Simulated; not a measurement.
## Cost against accuracy in the optics of BiP (model structure)

Settings are changed, step by step, from a base run on BiP (model structure). The cell was made here by substitution or stacking, whether or not such a phase is known.

Calculated with an electronic-structure code; DFT, PBE, plane-wave PAW, default files, scalar-relativistic, independent-particle optical response without local fields.

## (1) Starting point

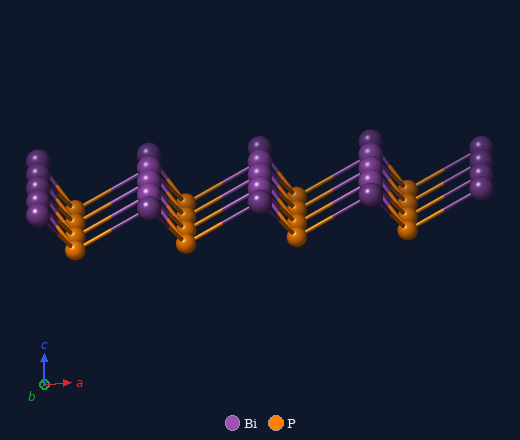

The cell as given, nearly edge on (bismuth purple, phosphorus orange). 3×3×1 cells are drawn. Some periodic images of atoms are drawn too.

The cell holds 2 atoms: 1 Bi and 1 P. Its edges and angles: a = 4.111 Å, b = 4.111 Å, c = 26.508 Å, α = 90.0°, β = 90.0°, γ = 60.0°. All As replaced by Bi in a single layer of AsP. Vacuum lies along c. The height across the vacuum is the one that the program set for its solve, not the one typed.

## (2) Relaxation

The structure was built or cut out here, so it is relaxed before any spectrum is computed.

This step: DFT, PBE, plane-wave PAW, default files, scalar-relativistic, relaxation.

File input.yaml:

```yaml
crystal:
  lattice:
    - [4.11086355, 0.0, 0.0]
    - [2.05543178, 3.56011227, 0.0]
    - [0.0, 0.0, 17.21363121]
  atoms:
    - { symbol: Bi, position: [0.66666667, 0.66666667, 0.53932318] }
    - { symbol: P, position: [0.0, 0.0, 0.46067682] }
  periodic: [true, true, false]
kpoints:
  mp_grid: { grid: [8, 8, 1] }
scf:
  occupations: { method: fermi_dirac, width: 0.05 }
hamiltonian:
  xc: pbe
  pseudopotentials: { kind: paw }
output:
  forces: true
  stress: true
relax:
  f_tol: 0.02
  max_steps: 50
  cell: {}
```

On the command line:

```sh
$ dft run input.yaml --threads 4 --pin off --max-ram 8192MiB --backend cpu --events-out ev --progress --plain --runs-dir out
```

Numbers of over 12 decimals in the logs are rounded to 6 here.

Log:

```text
[...]
--- Relaxed structure (6 steps of the walk, 6 accepted, 1 SCFs on fresh bases) ---
  F+E_penalty+E_count = -13151.76795105 eV   max|allowed force component| = 2.754e-3 eV/Å   (the final SCF, on the basis selected at the relaxed cell)
  cell:  # Å, volume = 345.9991 Å³
    - [3.882282, -2.726235776086349e-9, 0]
    - [1.941141, 3.362155, 0]
    - [0, 0, 26.507579]
  atoms:
    - { symbol: Bi, position: [0.666667, 0.666667, 0.352509] }
    - { symbol: P, position: [1.079383514545138e-17, 0, 0.296877] }
[key lines of the parts left out:]
SCF converged after 8 iterations
Free energy (F): -13151.767951 eV
Fermi energy:    -4.472930 eV
P = ½ c Tr σ = -0.0217 N/m
```

Wall time 6.3 s (4 threads of Intel Xeon 6975P-C (Granite Rapids), shared host); peak memory 0.63 GiB; 22 s of CPU time.

With the open boundary the program solves in a cell lengthened to 26.5 Å along the normal; volumes below are of that cell.

Relaxation path:

```csv
step,energy less that of the first step (eV),largest force component (eV/Å),volume (Å³)
1,0.0000,0.3283,387.94
2,-0.0139,1.3076,359.46
3,-0.1020,0.3019,362.67
4,-0.1248,0.0168,353.05
5,-0.1287,0.0148,348.19
6,-0.1292,0.0032,346.00
7*,-0.1283,0.0028,346.00
```

Relaxation steps marked * repeat the geometry before them on a plane-wave basis chosen anew for their cell, so energy and pressure can jump there.

Forces are held to the 6 operations that the run works with; a distortion that breaks them can't arise in this run.

```csv
cell as run,before,after,change
a (Å),4.111,3.882,-5.6 %
b (Å),4.111,3.882,-5.6 %
```

The atoms that moved most (Å, along periodic axes as changes of fractional coordinates times the final cell, across vacuum about the mean position):

```csv
atom,dx,dy,dz,length
Bi1,0.000,0.000,0.060,0.060
P2,0.000,0.000,-0.060,0.060
```

Final coordinates:

```
Bi P
1.0
     3.88228    0.00000    0.00000
     1.94114    3.36216    0.00000
     0.00000    0.00000   26.50758
Bi P
1 1
Direct
  0.66667 0.66667 0.35251
  0.00000 0.00000 0.29688
```

The relaxation ends with a largest force component of 0.0028 eV/Å.

## (3) Spectrum

The spectrum is a sum over vertical transitions between filled and empty bands at the fixed density, so many empty bands are needed.

This step: DFT, PBE, plane-wave PAW, default files, scalar-relativistic, independent-particle optical response without local fields.

File input.yaml:

```yaml
crystal:
  lattice:
    - [3.8822823017, -2.7e-09, 0.0]
    - [1.9411411532, 3.3621550966, 0.0]
    - [0.0, 0.0, 26.5075788741]
  atoms:
    - { symbol: Bi, position: [0.6666666667, 0.6666666667, 0.3525086418] }
    - { symbol: P, position: [0.0, 0.0, 0.2968766262] }
  periodic: [true, true, false]
kpoints:
  mp_grid: { grid: [8, 8, 1] }
scf:
  occupations: { method: fixed }
hamiltonian:
  xc: pbe
  pseudopotentials: { kind: paw }
output:
  optics:
    e_range: [0, 10]
    de: 0.05
    sigma: 0.15
    nscf_kmesh: { grid: [15, 15, 1] }
    bands: { spectra_wanted_up_to: 10 }
```

Log:

```text
[...]
Crystal: 2 atoms, lattice volume = 345.999 Å³
Basis set: ecut = 420 eV, 6809 PW (Γ)
Bands: 14, of which v1, the nominal top of the filled ones, is band 10 counted from 1 (9 counted from 0)
[...]
k-points: 10 of 64 (time reversal used)
[...]
SCF 1 converged in 10 iterations: F = -13151.767984 eV  dr2 = 4.14e-12
[...]
SCF converged after 10 iterations
Free energy (F): -13151.767984 eV
[...]
Fermi energy:    -5.210545 eV
[...]
(head of the table of spectra)
# eps_inf(xx yy zz) = 3.717654 3.717654 2.116200
# eps_inf_bands = all
# eps_inf_summed_bands(xx yy zz) = 3.694814 3.694814 2.092696
# eps_inf_completed(xx yy zz) = 3.717654 3.717654 2.116200
# k_sum = mesh_cells
# eps2_relative_error = 0.0004
# eps_inf_relative_error = 0.0039
# f_sum_n_eff(xx yy zz) = 11.649290 11.649290 11.574962 of n_electrons = 20.000000
# f_sum_n_eff_momentum_only(xx yy zz) = 9.779099 9.779099 9.719200
# n_bands = 40
# n_bands_set_by = photon_energy
# valid_up_to_ev = 14.633128
# evaluated_top_ev = 40.350000
# all_electron_strengths = true
# band_completion = completed
# lanczos_steps = 8
# wanted_up_to_ev = 10.000000
# change_inside_cells = 0.0005 (estimated)
```

Wall time 14 s (4 threads); peak memory 1.2 GiB; 54 s of CPU time.

Numbers from this step:

| Quantity | Value |
| --- | --- |
| static polarisability along x | 5.733 Å |
| onset (0.5 % absorbance, or the direct gap if higher) | 1.448 eV |
| strongest absorbance peak | 3.470 eV |
| peak absorbance | 18.40 % |
| least direct gap on the mesh | 1.448 eV |
| bands summed | 40 |
| spectra valid up to | 14.63 eV |
| program's estimate of the k-sum error in Im epsilon | 0.04 % |
| electrons in the f-sum | 11.65 |

The absorbance of the free sheet, E ∥ x or y has structure finer than the step of the table below, so its rows give means over 0.5 eV, whole bins alone (the curve runs from 0 to 10 eV). Peaks (eV: height): 2.60: 17.9, 3.45: 18.4, 7.25: 5.44.

Table of absorbance of the free sheet, E ∥ x or y by photon energy; means over each step:

```csv
photon energy (eV),"absorbance of the free sheet, E ∥ x or y (%)"
0.5,0
1.0,0.00689
1.5,1.68
2.0,5.65
2.5,14.1
3.0,13.2
3.5,16.6
4.0,13.7
4.5,12.4
5.0,11.1
5.5,6.57
6.0,3.24
6.5,3.12
7.0,3.90
7.5,4.41
8.0,3.78
8.5,2.97
9.0,3.17
9.5,4.12
```

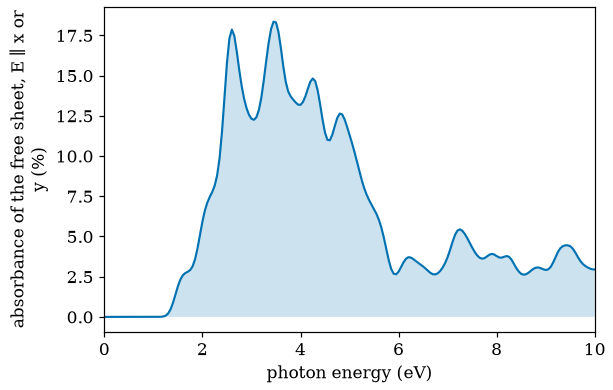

Absorbance of the free sheet, E ∥ x or y, plotted against photon energy.

## (4) Scissors of 0.8 eV

The gap is opened by hand; the transitions move up and the static response falls.

Changes to input.yaml since step 3:

```diff
@@ -21,2 +21,3 @@
     sigma: 0.15
+    scissors: 0.8
     nscf_kmesh: { grid: [15, 15, 1] }
```

Log:

```text
[...]
Crystal: 2 atoms, lattice volume = 345.999 Å³
Basis set: ecut = 420 eV, 6809 PW (Γ)
Bands: 14, of which v1, the nominal top of the filled ones, is band 10 counted from 1 (9 counted from 0)
[...]
k-points: 10 of 64 (time reversal used)
[...]
SCF 1 converged in 10 iterations: F = -13151.767984 eV  dr2 = 4.14e-12
[...]
SCF converged after 10 iterations
Free energy (F): -13151.767984 eV
[...]
Fermi energy:    -5.210545 eV
[...]
(head of the table of spectra)
# eps_inf(xx yy zz) = 3.147932 3.147932 1.966565
# eps_inf_bands = all
# eps_inf_summed_bands(xx yy zz) = 3.124040 3.124040 1.941904
# eps_inf_completed(xx yy zz) = 3.147932 3.147932 1.966565
# k_sum = mesh_cells
# eps2_relative_error = 0.0004
# eps_inf_relative_error = 0.0040
# f_sum_n_eff(xx yy zz) = 11.382309 11.382309 11.294929 of n_electrons = 20.000000
# f_sum_n_eff_momentum_only(xx yy zz) = 9.634455 9.634455 9.576531
# n_bands = 36
# n_bands_set_by = photon_energy
# valid_up_to_ev = 14.228492
# evaluated_top_ev = 39.500000
# all_electron_strengths = true
# band_completion = completed
# lanczos_steps = 8
# wanted_up_to_ev = 10.000000
# change_inside_cells = 0.0005 (estimated)
```

It took 13 s on 4 threads; peak memory 1.2 GiB; 49 s of CPU time.

Read-outs, printed or worked out from the files:

```
static polarisability along x                         : 4.531 Å
onset (0.5 % absorbance, or the direct gap if higher) : 2.248 eV
strongest absorbance peak                             : 3.402 eV
peak absorbance                                       : 21.98 %
least direct gap on the mesh                          : 2.248 eV
bands summed                                          : 36
spectra valid up to                                   : 14.23 eV
electrons in the f-sum                                : 11.38
```

The absorbance of the free sheet has structure finer than the step of the table below, so its rows give means over 0.5 eV, whole bins alone (the curve runs from 0 to 10 eV). Peaks (eV: height): base run 2.60: 17.9, 3.45: 18.4, 7.25: 5.44; scissors of 0.8 eV 3.40: 22.0, 4.25: 21.6, 8.05: 6.00.

The runs together. Absorbance of the free sheet against photon energy; means over each step:

```csv
photon energy (eV),base run (%),scissors of 0.8 eV (%)
0.5,0,0
1.0,0.00689,0
1.5,1.68,0
2.0,5.65,0.370
2.5,14.1,4.24
3.0,13.2,10.8
3.5,16.6,19.0
4.0,13.7,17.3
4.5,12.4,18.0
5.0,11.1,16.0
5.5,6.57,13.6
6.0,3.24,10.4
6.5,3.12,5.40
7.0,3.90,3.78
7.5,4.41,3.23
8.0,3.78,5.28
8.5,2.97,4.28
9.0,3.17,3.90
9.5,4.12,3.12
```

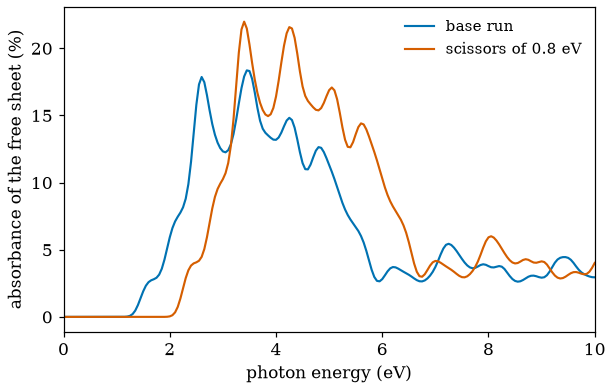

Absorbance of the free sheet, plotted against photon energy.

The static polarisability goes from 5.73 to 4.53 Å, the least direct gap goes from 1.45 to 2.25 eV, the onset goes from 1.45 to 2.25 eV and the strongest peak goes from 3.47 to 3.40 eV, at about the same cost.

## (5) Biaxial strain, x +6.0 %, y +6.0 %

Deforming the cell changes overlaps and with them gaps and oscillator strengths.

input.yaml, the sections that differ from step 4:

```yaml
crystal:
  lattice:
    - [4.1152192398, -2.9e-09, 0.0]
    - [2.0576096224, 3.5638844024, 0.0]
    - [0.0, 0.0, 26.5075788741]
  atoms:
    - { symbol: Bi, position: [0.6666666667, 0.6666666667, 0.3525086418] }
    - { symbol: P, position: [0.0, 0.0, 0.2968766262] }
  periodic: [true, true, false]
output:
  optics:
    e_range: [0, 10]
    de: 0.05
    sigma: 0.15
    nscf_kmesh: { grid: [15, 15, 1] }
    bands: { spectra_wanted_up_to: 10 }
# kpoints, scf, hamiltonian: as in step 4
```

Log:

```text
[...]
Crystal: 2 atoms, lattice volume = 388.765 Å³
Basis set: ecut = 420 eV, 7541 PW (Γ)
Bands: 14, of which v1, the nominal top of the filled ones, is band 10 counted from 1 (9 counted from 0)
[...]
k-points: 10 of 64 (time reversal used)
[...]
SCF 1 converged in 11 iterations: F = -13151.615844 eV  dr2 = 1.02e-12
[...]
SCF converged after 11 iterations
Free energy (F): -13151.615844 eV
[...]
Fermi energy:    -5.237392 eV
[...]
(head of the table of spectra)
# eps_inf(xx yy zz) = 3.868934 3.868934 2.130711
# eps_inf_bands = all
# eps_inf_summed_bands(xx yy zz) = 3.847922 3.847922 2.109229
# eps_inf_completed(xx yy zz) = 3.868934 3.868934 2.130711
# k_sum = mesh_cells
# eps2_relative_error = 0.0011
# eps_inf_relative_error = 0.0038
# f_sum_n_eff(xx yy zz) = 11.526462 11.526462 11.466425 of n_electrons = 20.000000
# f_sum_n_eff_momentum_only(xx yy zz) = 9.707776 9.707776 9.663900
# n_bands = 43
# n_bands_set_by = photon_energy
# valid_up_to_ev = 14.610370
# evaluated_top_ev = 39.600000
# all_electron_strengths = true
# band_completion = completed
# lanczos_steps = 8
# wanted_up_to_ev = 10.000000
# change_inside_cells = 0.0005 (estimated)
```

It took 16 s on 4 threads; peak memory 1.4 GiB; 60 s of CPU time.

Read-outs, printed or worked out from the files:

```
static polarisability along x                         : 6.052 Å
onset (0.5 % absorbance, or the direct gap if higher) : 1.006 eV
strongest absorbance peak                             : 3.284 eV
peak absorbance                                       : 18.86 %
least direct gap on the mesh                          : 0.9215 eV
bands summed                                          : 43
spectra valid up to                                   : 14.61 eV
program's estimate of the k-sum error in Im epsilon   : 0.11 %
electrons in the f-sum                                : 11.53
```

The atoms keep their fractional positions in the strained cell; they aren't relaxed.

The absorbance of the free sheet has structure finer than the step of the table below, so its rows give means over 0.5 eV, whole bins alone (the curve runs from 0 to 10 eV). Peaks (eV: height): base run 2.60: 17.9, 3.45: 18.4, 7.25: 5.44; biaxial strain, x +6.0 %, y +6.0 % 3.30: 18.8.

The runs together. Table of absorbance of the free sheet by photon energy; means over each step:

```csv
photon energy (eV),base run (%),"biaxial strain, x +6.0 %, y +6.0 % (%)"
0.5,0,7.2e-5
1.0,0.00689,0.842
1.5,1.68,3.41
2.0,5.65,6.85
2.5,14.1,11.1
3.0,13.2,14.4
3.5,16.6,16.0
4.0,13.7,12.6
4.5,12.4,9.59
5.0,11.1,5.79
5.5,6.57,3.10
6.0,3.24,2.69
6.5,3.12,2.15
7.0,3.90,3.73
7.5,4.41,3.65
8.0,3.78,3.37
8.5,2.97,3.27
9.0,3.17,3.91
9.5,4.12,3.29
```

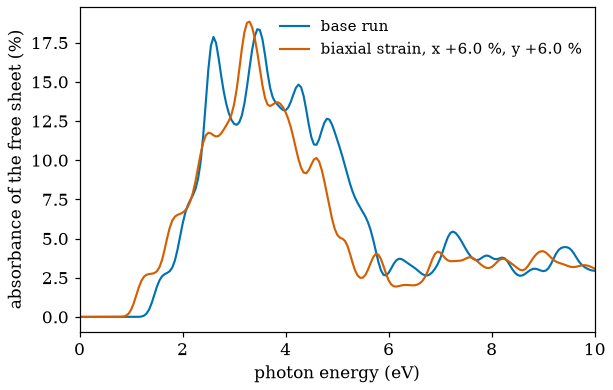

Absorbance of the free sheet against photon energy.

The static polarisability goes from 5.73 to 6.05 Å, the least direct gap goes from 1.45 to 0.921 eV, the onset goes from 1.45 to 1.01 eV and the strongest peak goes from 3.47 to 3.28 eV, at about the same cost.

## (6) Runs side by side

Times are for 4 threads of Intel Xeon 6975P-C (Granite Rapids), shared host. The runs compared:

```csv
no.,run,least direct gap on the mesh (eV),"onset (0.5 % absorbance, or the direct gap if higher) (eV)",static polarisability along x (Å),strongest absorbance peak (eV),time,memory (GiB)
1,spectrum,1.448,1.448,5.733,3.470,14 s,1.2
2,scissors of 0.8 eV,2.248,2.248,4.531,3.402,13 s,1.2
3,"biaxial strain, x +6.0 %, y +6.0 %",0.9215,1.006,6.052,3.284,16 s,1.4
```

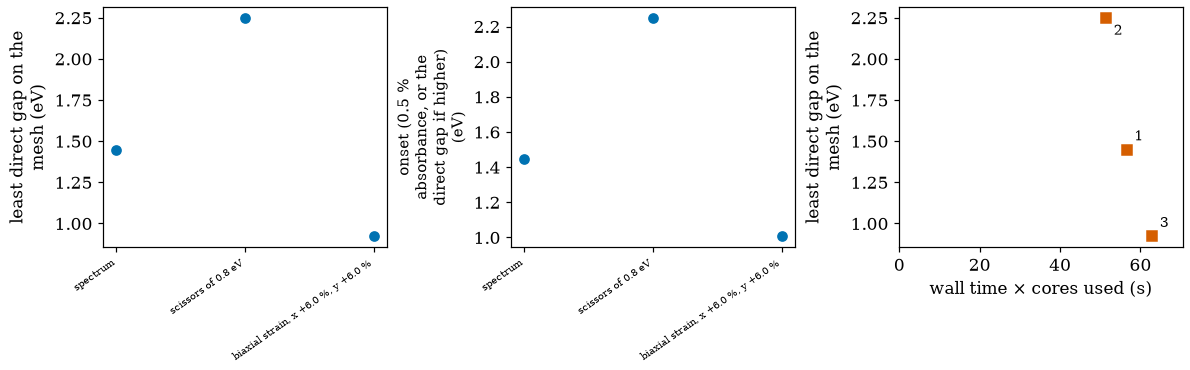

The series as plots; the last panel sets the first result against cost, with the runs numbered as in the table.

## (7) Outcome

* static polarisability along x: 5.73 Å
* onset (0.5 % absorbance, or the direct gap if higher): 1.45 eV
* strongest absorbance peak: 3.47 eV
* peak absorbance: 18.4 %

In words: The static polarisability moves most in “scissors of 0.8 eV” (-21 %) and “biaxial strain, x +6.0 %, y +6.0 %” (+6 %). Lines 0.15 eV wide carry a tail of absorption under the direct gap, past the threshold already at 1.35 eV. Across the runs of step 6 the least direct gap on the mesh runs from 0.921 eV (biaxial strain, x +6.0 %, y +6.0 %) to 2.25 eV (scissors of 0.8 eV). Excitons and phonon-assisted transitions are missing, and so are local fields; PBE gaps are as a rule too small, which pulls the onset down and the polarisability up, while the missing spin-orbit coupling works the other way with such heavy atoms. In the base run ε includes the program's bounded estimate of what the bands above those summed add. Spin-orbit coupling is left out although heavy atoms are present. In the base run the cell is 26.5 Å high, and the in-plane polarisability is (ε − 1) times that height over 4π; a run in another cell uses its own height.

[Logs are printed without paths, hosts, clocks, repeated set-up lines and the standing remarks that a program may print on its own settings, such as how far it seeks lower states.]

[Hosts, paths, dates, database ids (printed as entryN), source tags and the programs' standing remarks are cut or masked in the printed files.]
